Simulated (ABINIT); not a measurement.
# Bands of LiF along high-symmetry lines

LiF in the hexagonal space group P6₃mc; a = 3.061 Å and c = 4.807 Å. The bands below were computed with LDA in ABINIT (a plane-wave cutoff of 980 eV). Dots are the computed points. Zero is the top of the valence band.

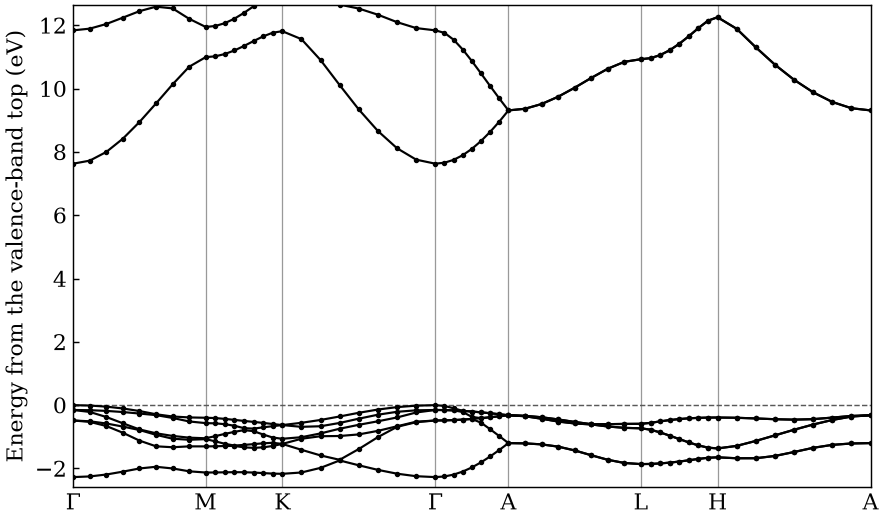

**Where on the path is the highest filled state?** At Γ.

**Where does the lowest empty state lie?** At Γ.

**Is the gap on this path direct, and how large is it?** Direct, 7.63 eV.

LDA as a rule gives too small a gap, so the measured one is probably larger. This is not the usual form of LiF, which has the space group Fm3̄m.

Wall times in the study that this comes from, which may hold more runs than are used here (ABINIT, LDA, LiF, 4 atoms, cutoff 36 Ha), all on 1 thread of Intel Xeon Platinum 8259CL at 2.50GHz (Skylake/Cascade Lake), shared host:

| run | k-mesh | wall time |
| --- | --- | --- |
| SCF | 6×6×4 | 36 s |
| bands | – | 55 s |

Each time is that of one step. Some steps read the files of earlier runs, which need not all be listed here.
